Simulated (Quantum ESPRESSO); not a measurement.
# Angle-resolved view of the (111) face of fcc Al (8-atom slab), part 2 of 3

Aim: the bands that angle-resolved photoemission would see on the (111) face of fcc Al (8-atom slab), and the vacuum level.

Measurements to set the runs against:
- Work function, clean Al(111): 4.24 eV (quoted literature experimental value). Quoted in “Microstructure, Corrosion and Mechanical Properties of TiC Particles/Al-5Mg Composite Fillers for Tungsten Arc Welding of 5083 Aluminum Alloy”, 2019, pmc:6766326.

Quantum ESPRESSO 7.5; DFT, PBEsol, plane waves, ultrasoft GBRV pseudopotentials, scalar-relativistic.

So far: Set-up; Relaxation.

### 3. Self-consistent run

The self-consistent run comes first.

scf.in reads:

```
&control
  calculation = 'scf'
  prefix = 'pes'
  outdir = './tmp'
  pseudo_dir = './pp'
  tprnfor = .true.
/
&system
  ibrav = 0
  nat = 8
  ntyp = 1
  ecutwfc = 40.0
  ecutrho = 200.0
  occupations = 'smearing'
  nbnd = 21
  smearing = 'fd'
  degauss = 0.00367
/
&electrons
  conv_thr = 4.8e-08
  mixing_beta = 0.3
  electron_maxstep = 120
  mixing_mode = 'local-TF'
/
ATOMIC_SPECIES
Al 26.9815 al_pbesol_v1.uspp.F.UPF
CELL_PARAMETERS angstrom
 2.863782690 0.000000000 0.000000000
 1.431891350 2.480107410 0.000000000
 0.000000000 0.000000000 30.367883900
ATOMIC_POSITIONS crystal
Al 0.000000000 0.000000000 0.765645370
Al 0.666666670 0.666666670 0.689324720
Al 0.333333330 0.333333330 0.614240800
Al 0.000000000 0.000000000 0.538499040
Al 0.666666670 0.666666670 0.461500960
Al 0.333333330 0.333333330 0.385759200
Al 0.000000000 0.000000000 0.310675280
Al 0.666666670 0.666666670 0.234354630
K_POINTS automatic
18 18 1 0 0 0
```

On the command line:

```sh
> OMP_NUM_THREADS=1 mpirun -n 4 pw.x -nk 4 -in scf.in > scf.out
```

Log:

```text
[banner, memory and clock lines left out]
Program PWSCF v.7.5 starts

          URL

     Message from routine setup:
     using ibrav=0 with symmetry is DISCOURAGED, use correct ibrav instead

     G-vector sticks info

     bravais-lattice index     =            0
     lattice parameter (alat)  =       5.4118  a.u.
     unit-cell volume          =    1455.5317 (a.u.)^3
     number of atoms/cell      =            8
     number of atomic types    =            1
     number of electrons       =        24.00
     number of Kohn-Sham states=           21
     kinetic-energy cutoff     =      40.0000  Ry
     charge density cutoff     =     200.0000  Ry
     scf convergence threshold =      4.8E-08
     mixing beta               =       0.3000
     number of iterations used =            8  local-TF  mixing
     Exchange-correlation= SLA  PW   PSX  PSC
                           (   1   4  10   8   0   0   0)

     celldm(1)=   5.411765  celldm(2)=   0.000000  celldm(3)=   0.000000
     celldm(4)=   0.000000  celldm(5)=   0.000000  celldm(6)=   0.000000

     crystal axes: (cart. coord. in units of alat)
               a(1) = (   1.000000   0.000000   0.000000 )
               a(2) = (   0.500000   0.866025   0.000000 )
               a(3) = (   0.000000   0.000000  10.604116 )

     reciprocal axes: (cart. coord. in units 2 pi/alat)
               b(1) = (  1.000000 -0.577351  0.000000 )
               b(2) = (  0.000000  1.154701  0.000000 )
               b(3) = (  0.000000  0.000000  0.094303 )

     PseudoPot. # 1 for Al read from file:
     ./pp/al_pbesol_v1.uspp.F.UPF
     Pseudo is Ultrasoft + core correction, Zval =  3.0
     Generated by new atomic code, or converted to UPF format
     Using radial grid of  893 points,  3 beta functions with:
                l(1) =   0
                l(2) =   1
                l(3) =   2
     Q(r) pseudized with  8 coefficients,  rinner =    0.900   0.900   0.900
                                                       0.900   0.900

     atomic species   valence    mass     pseudopotential
     Al                3.00    26.98150     Al( 1.00)

     12 Sym. Ops., with inversion, found ( 6 have fractional translation)

   Cartesian axes

     site n.     atom                  positions (alat units)
         1        Al     tau(   1) = (   0.0000000   0.0000000   8.1189923  )
         2        Al     tau(   2) = (   1.0000000   0.5773500   7.3096793  )
         3        Al     tau(   3) = (   0.5000000   0.2886750   6.5134807  )
         4        Al     tau(   4) = (   0.0000000   0.0000000   5.7103063  )
         5        Al     tau(   5) = (   1.0000000   0.5773500   4.8938097  )
         6        Al     tau(   6) = (   0.5000000   0.2886750   4.0906353  )
         7        Al     tau(   7) = (   0.0000000   0.0000000   3.2944367  )
         8        Al     tau(   8) = (   1.0000000   0.5773500   2.4851237  )

     number of k points=    37  Fermi-Dirac smearing, width (Ry)=  0.0037
                       cart. coord. in units 2pi/alat
        k(    1) = (   0.0000000   0.0000000   0.0000000), wk =   0.0061728
        k(    2) = (   0.0000000   0.0641501   0.0000000), wk =   0.0370370
        k(    3) = (   0.0000000   0.1283001   0.0000000), wk =   0.0370370
        k(    4) = (   0.0000000   0.1924502   0.0000000), wk =   0.0370370
        k(    5) = (   0.0000000   0.2566002   0.0000000), wk =   0.0370370
        k(    6) = (   0.0000000   0.3207503   0.0000000), wk =   0.0370370
        k(    7) = (   0.0000000   0.3849004   0.0000000), wk =   0.0370370
        k(    8) = (   0.0000000   0.4490504   0.0000000), wk =   0.0370370
        k(    9) = (   0.0000000   0.5132005   0.0000000), wk =   0.0370370
        k(   10) = (   0.0000000  -0.5773505   0.0000000), wk =   0.0185185
        k(   11) = (   0.0555556   0.0962251   0.0000000), wk =   0.0370370
        k(   12) = (   0.0555556   0.1603751   0.0000000), wk =   0.0740741
        k(   13) = (   0.0555556   0.2245252   0.0000000), wk =   0.0740741
        k(   14) = (   0.0555556   0.2886753   0.0000000), wk =   0.0740741
        k(   15) = (   0.0555556   0.3528253   0.0000000), wk =   0.0740741
        k(   16) = (   0.0555556   0.4169754   0.0000000), wk =   0.0740741
[...]
k(   30) = (   0.1666667  -0.6094256   0.0000000), wk =   0.0740741
        k(   31) = (   0.2222222   0.3849004   0.0000000), wk =   0.0370370
        k(   32) = (   0.2222222  -0.7056507   0.0000000), wk =   0.0740741
        k(   33) = (   0.2222222  -0.6415006   0.0000000), wk =   0.0740741
        k(   34) = (   0.2222222  -0.5773505   0.0000000), wk =   0.0370370
        k(   35) = (   0.2777778  -0.6735756   0.0000000), wk =   0.0370370
        k(   36) = (   0.2777778  -0.6094256   0.0000000), wk =   0.0740741
        k(   37) = (   0.3333333  -0.5773505   0.0000000), wk =   0.0123457

     Dense  grid:    69427 G-vectors     FFT dimensions: (  27,  27, 270)

     Smooth grid:    49551 G-vectors     FFT dimensions: (  24,  24, 240)

     Initial potential from superposition of free atoms

     starting charge      23.9812, renormalised to      24.0000

     negative rho (up, down):  9.919E-05 0.000E+00
     Starting wfcs are   32 randomized atomic wfcs

     per-process dynamical memory:    71.0 Mb

     Self-consistent Calculation

     iteration #  1     ecut=    40.00 Ry     beta= 0.30
     Davidson diagonalization with overlap
     ethr =  1.00E-02,  avg # of iterations =  4.1

     negative rho (up, down):  3.374E-06 0.000E+00

     total energy              =     -53.28394153 Ry
     estimated scf accuracy    <       0.79391208 Ry

     iteration #  2     ecut=    40.00 Ry     beta= 0.30
     Davidson diagonalization with overlap
     ethr =  3.31E-03,  avg # of iterations =  1.0

     total energy              =     -53.23619534 Ry
     estimated scf accuracy    <       0.49092857 Ry

     iteration #  3     ecut=    40.00 Ry     beta= 0.30
     Davidson diagonalization with overlap
     ethr =  2.05E-03,  avg # of iterations =  1.4

     total energy              =     -53.25359127 Ry
     estimated scf accuracy    <       0.01498592 Ry

     iteration #  4     ecut=    40.00 Ry     beta= 0.30
     Davidson diagonalization with overlap
     ethr =  6.24E-05,  avg # of iterations =  7.8

     negative rho (up, down):  5.533E-05 0.000E+00

     total energy              =     -53.25295243 Ry
     estimated scf accuracy    <       0.01070092 Ry

     iteration #  5     ecut=    40.00 Ry     beta= 0.30
     Davidson diagonalization with overlap
     ethr =  4.46E-05,  avg # of iterations =  2.2
[...]
iteration # 15     ecut=    40.00 Ry     beta= 0.30
     Davidson diagonalization with overlap
     ethr =  9.15E-10,  avg # of iterations =  1.4

     negative rho (up, down):  1.163E-04 0.000E+00

     total energy              =     -53.25136830 Ry
     estimated scf accuracy    <       0.00000011 Ry

     iteration # 16     ecut=    40.00 Ry     beta= 0.30
     Davidson diagonalization with overlap
     ethr =  4.48E-10,  avg # of iterations =  1.9

     negative rho (up, down):  1.224E-04 0.000E+00

     End of self-consistent calculation

          k = 0.0000 0.0000 0.0000 (  6343 PWs)   bands (ev):

    -7.8754  -7.6086  -7.0682  -6.4058  -5.5452  -4.5442  -3.2997  -1.8983
    -0.6419   1.0463   2.7460   4.3939   5.9038   7.0151   7.2684   8.7102
     8.7260  10.8869  10.8936  13.3861  13.4506

          k = 0.0000 0.0642 0.0000 (  6335 PWs)   bands (ev):

    -7.8011  -7.5345  -6.9943  -6.3321  -5.4719  -4.4713  -3.2273  -1.8260
    -0.5720   1.1159   2.8145   4.4611   5.9712   7.0845   7.3405   8.7737
     8.7931  10.9311  10.9516  12.2292  12.4601

          k = 0.0000 0.1283 0.0000 (  6305 PWs)   bands (ev):

    -7.5786  -7.3124  -6.7727  -6.1114  -5.2522  -4.2529  -3.0104  -1.6096
    -0.3624   1.3242   3.0187   4.6606   6.1690   7.2880   7.5542   8.9343
     8.9906  10.2363  10.4603  10.7167  11.1219

          k = 0.0000 0.1925 0.0000 (  6275 PWs)   bands (ev):

    -7.2084  -6.9428  -6.4042  -5.7443  -4.8868  -3.8898  -2.6499  -1.2505
    -0.0139   1.6687   3.3531   4.9795   6.4645   7.5501   7.8742   8.2861
     8.4204   8.7864   9.2959   9.4261   9.5713

          k = 0.0000 0.2566 0.0000 (  6241 PWs)   bands (ev):

    -6.6916  -6.4269  -5.8896  -5.2318  -4.3770  -3.3833  -2.1476  -0.7516
     0.4717   2.1419   3.7930   5.2958   6.1619   6.4634   6.8726   7.1885
     7.5075   8.1897   8.3038   8.4789   9.1738

          k = 0.0000 0.3208 0.0000 (  6223 PWs)   bands (ev):

    -6.0295  -5.7659  -5.2306  -4.5755  -3.7244  -2.7356  -1.5064  -0.1193
     1.0884   2.7032   3.9337   4.3948   4.8782   5.0913   5.6770   6.1919
     6.5108   7.3538   7.7335   8.5090   8.8280

          k = 0.0000 0.3849 0.0000 (  6214 PWs)   bands (ev):

    -5.2240  -4.9620  -4.4291  -3.7777  -2.9317  -1.9504  -0.7335   0.6224
     1.7814   2.4054   2.7131   3.2493   3.7930   4.0050   4.7234   5.3809
     5.6603   6.8238   6.9564   8.1273   8.4304

          k = 0.0000 0.4491 0.0000 (  6170 PWs)   bands (ev):

    -4.2776  -4.0176  -3.4880  -2.8418  -2.0038  -1.0370   0.1341   0.8577
     0.9796   1.3520   1.8964   2.4594   2.8767   3.1875   4.1073   4.5489
     5.2779   6.1860   6.6136   7.6968   7.8329

          k = 0.0000 0.5132 0.0000 (  6134 PWs)   bands (ev):

[...]
5.1824   5.5626   6.3132   7.1846   7.9003

          k = 0.0000-0.5774 0.0000 (  6148 PWs)   bands (ev):

[...]
4.9277   5.1275   6.5551   6.7950   8.1147

          k = 0.0556 0.0962 0.0000 (  6315 PWs)   bands (ev):

[...]
8.9224  10.9636  11.0146  11.2568  11.2691

          k = 0.0556 0.1604 0.0000 (  6288 PWs)   bands (ev):

[...]
9.1554   9.2889   9.6546   9.9189  10.3461

          k = 0.0556 0.2245 0.0000 (  6260 PWs)   bands (ev):

[...]
8.0157   8.2743   8.5130   9.2320   9.4022

          k = 0.0556 0.2887 0.0000 (  6230 PWs)   bands (ev):

[...]
7.3207   7.5069   8.2777   8.4782   8.8036

          k = 0.0556 0.3528 0.0000 (  6225 PWs)   bands (ev):

[...]
6.4243   6.7137   7.6439   7.9532   8.4634

          k = 0.0556 0.4170 0.0000 (  6205 PWs)   bands (ev):

[...]
5.7585   6.1003   7.1732   7.4143   7.9679

          k = 0.0556 0.4811 0.0000 (  6170 PWs)   bands (ev):

[...]
k = 0.0556-0.6094 0.0000 (  6159 PWs)   bands (ev):

[...]
k = 0.1111 0.1925 0.0000 (  6265 PWs)   bands (ev):

[...]
k = 0.1111 0.2566 0.0000 (  6245 PWs)   bands (ev):

[...]
k = 0.1111 0.3208 0.0000 (  6229 PWs)   bands (ev):

[...]
k = 0.1111 0.3849 0.0000 (  6217 PWs)   bands (ev):

[...]
k = 0.1111 0.4491 0.0000 (  6187 PWs)   bands (ev):

[...]
k = 0.1111-0.6415 0.0000 (  6181 PWs)   bands (ev):

[...]
k = 0.1111-0.5774 0.0000 (  6156 PWs)   bands (ev):

[...]
k = 0.1667 0.2887 0.0000 (  6245 PWs)   bands (ev):

[...]
k = 0.1667 0.3528 0.0000 (  6228 PWs)   bands (ev):

[...]
k = 0.1667 0.4170 0.0000 (  6202 PWs)   bands (ev):

[...]
k = 0.1667-0.6736 0.0000 (  6200 PWs)   bands (ev):

[...]
k = 0.1667-0.6094 0.0000 (  6190 PWs)   bands (ev):

[...]
4.2700   4.6746   5.1407   5.4062   5.9068

          k = 0.2222 0.3849 0.0000 (  6223 PWs)   bands (ev):

[...]
4.6592   5.0756   5.3341   5.6107   6.4475

          k = 0.2222-0.7057 0.0000 (  6213 PWs)   bands (ev):

[...]
4.0578   4.3484   4.8404   5.4324   5.5926

          k = 0.2222-0.6415 0.0000 (  6201 PWs)   bands (ev):

[...]
3.7767   4.3634   4.7806   4.8344   5.3292

          k = 0.2222-0.5774 0.0000 (  6190 PWs)   bands (ev):

    -1.1285  -1.1193  -0.8945  -0.8569  -0.4034  -0.3106   0.2155   0.2965
     0.8698   1.1735   1.9384   2.3532   2.6591   2.8178   3.1571   3.1906
     3.5384   4.2879   4.9456   5.1204   5.2061

          k = 0.2778-0.6736 0.0000 (  6220 PWs)   bands (ev):

    -2.4033  -2.1480  -1.6267  -0.9941  -0.1806   0.7301   1.3806   1.4089
     1.5944   1.6401   1.7478   2.0688   2.2052   2.7208   2.9574   3.4058
     3.9122   3.9748   4.6248   4.7152   5.0975

          k = 0.2778-0.6094 0.0000 (  6199 PWs)   bands (ev):

    -1.2640  -1.0132  -0.5022  -0.0110   0.1150   0.2663   0.7383   0.9087
     1.2546   1.2912   1.5097   1.7211   1.9742   2.2890   2.5918   2.9222
     3.6080   3.9580   4.6411   4.7615   4.8816

          k = 0.3333-0.5774 0.0000 (  6162 PWs)   bands (ev):

    -0.0730  -0.0730  -0.0584   0.1515   0.1515   0.2173   0.5891   0.7370
     0.7370   1.2477   1.2477   1.3502   1.8505   1.8505   2.4060   2.7248
     3.7340   3.7340   4.5525   4.6279   4.6279

     the Fermi energy is     3.2311 ev

!    total energy              =     -53.25136835 Ry
     estimated scf accuracy    <       0.00000003 Ry
     smearing contrib. (-TS)   =      -0.00204745 Ry
     internal energy E=F+TS    =     -53.24932090 Ry

     The total energy is F=E-TS. E is the sum of the following terms:
     one-electron contribution =    -399.49517776 Ry
     hartree contribution      =     207.67907949 Ry
     xc contribution           =     -33.87127224 Ry
     ewald contribution        =     172.43804962 Ry

     convergence has been achieved in  16 iterations

     negative rho (up, down):  1.224E-04 0.000E+00

     Forces acting on atoms (cartesian axes, Ry/au):

     atom    1 type  1   force =     0.00000000    0.00000000    0.00056241
     atom    2 type  1   force =    -0.00000000    0.00000000    0.00081988
     atom    3 type  1   force =    -0.00000000   -0.00000000   -0.00122495
     atom    4 type  1   force =     0.00000000    0.00000000   -0.00330242
     atom    5 type  1   force =     0.00000000   -0.00000000    0.00330242
     atom    6 type  1   force =     0.00000000   -0.00000000    0.00122495
     atom    7 type  1   force =    -0.00000000    0.00000000   -0.00081988
     atom    8 type  1   force =    -0.00000000   -0.00000000   -0.00056241

     Total force =     0.005176     Total SCF correction =     0.000260

     XML data file, charge density, pseudopotentials, collected wavefunctions

                                        0.00s GPU  (     775 calls)
```

The job ended after 52 s (4 MPI ranks of Intel Xeon Platinum 8259CL at 2.50GHz (Skylake/Cascade Lake), shared host; 3.4 min of CPU time).

Numbers from this step:

```
free energy  : -724.5218 eV
Fermi energy : 3.231 eV
```

### 4. Planar potential and vacuum level

pp.x writes the bare plus Hartree potential and average.x takes its planar mean, whose flat part in the vacuum is the vacuum level.

pp.in reads:

```
&inputpp
  prefix = 'pes'
  outdir = './tmp'
  filplot = 'v.dat'
  plot_num = 11
/
```

average.in reads:

```
1
v.dat
1.0
400
3
3.779
```

On the command line:

```sh
> OMP_NUM_THREADS=1 pp.x -in pp.in > pp.out
> OMP_NUM_THREADS=1 average.x < average.in > average.out
```

Log:

```text
[banner, memory and clock lines left out]
Program POST-PROC v.7.5 starts

          URL

     ./tmp/pes.save/

     IMPORTANT: XC functional enforced from input :
     Exchange-correlation= PBESOL
                           (   1   4  10   8   0   0   0)
     Any further DFT definition will be discarded
     Please, verify this is what you really want

     G-vector sticks info

     negative rho (up, down):  1.224E-04 0.000E+00

     Calling punch_plot, plot_num =  11
     Writing data to file  v.dat
     Message from routine chdens:
     namelist plot not found or invalid, exiting
```

It took 2.7 s on 1 MPI rank.

Numbers from this step:

```
work function, upper face : 4.136 eV
work function, lower face : 4.136 eV
```

The planar mean, electrostatic potential oscillates, so the rows of the table below give means over windows of 2.28 Å about each position, cut where the curve ends. Its maxima inside the range that stand out by 2 % of the span (Å: eV): 8.3: -0.519, 10.6: -0.728, 12.8: -0.639, 15.2: -0.409, 17.5: -0.639, 19.8: -0.728, 22.1: -0.519. Its minima: 7.1: -13.7, 9.4: -13.8, 11.7: -13.8, 14.0: -13.8, 16.3: -13.8, 18.7: -13.8, 21.0: -13.8, 23.2: -13.7.

From the Fermi level. The planar mean, electrostatic potential by z; means over each step:

```tsv
z (Å)	planar mean, electrostatic potential (eV)
1.14	4.14
3.42	4.12
5.70	0.409
7.98	-6.57
10.26	-6.82
12.54	-6.69
14.82	-6.49
17.10	-6.70
19.38	-6.81
21.66	-6.63
23.94	-4.74
26.22	4.04
28.50	4.14
```

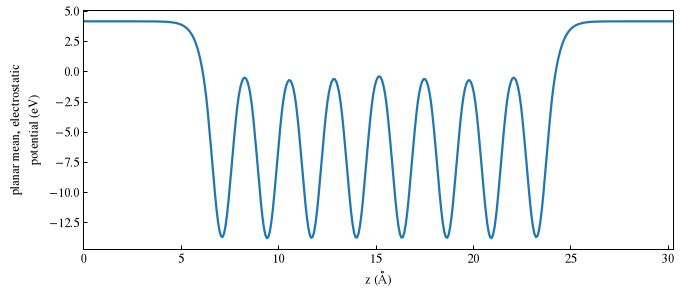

Planar mean, electrostatic potential, plotted against z.

(Continued in part 3 of 3.)

[Logs are printed without paths, hosts, clocks, repeated set-up lines and the standing remarks that a program may print on its own settings, such as how far it seeks lower states.]

[Hosts, paths, dates, database ids (printed as entryN), source tags and the programs' standing remarks are cut or masked in the printed files.]

[Maps of the electrostatic potential energy from the unnamed code leave out the sawtooth potential of an applied field or a dipole correction, so their vacuum need not be flat; work functions include it.]
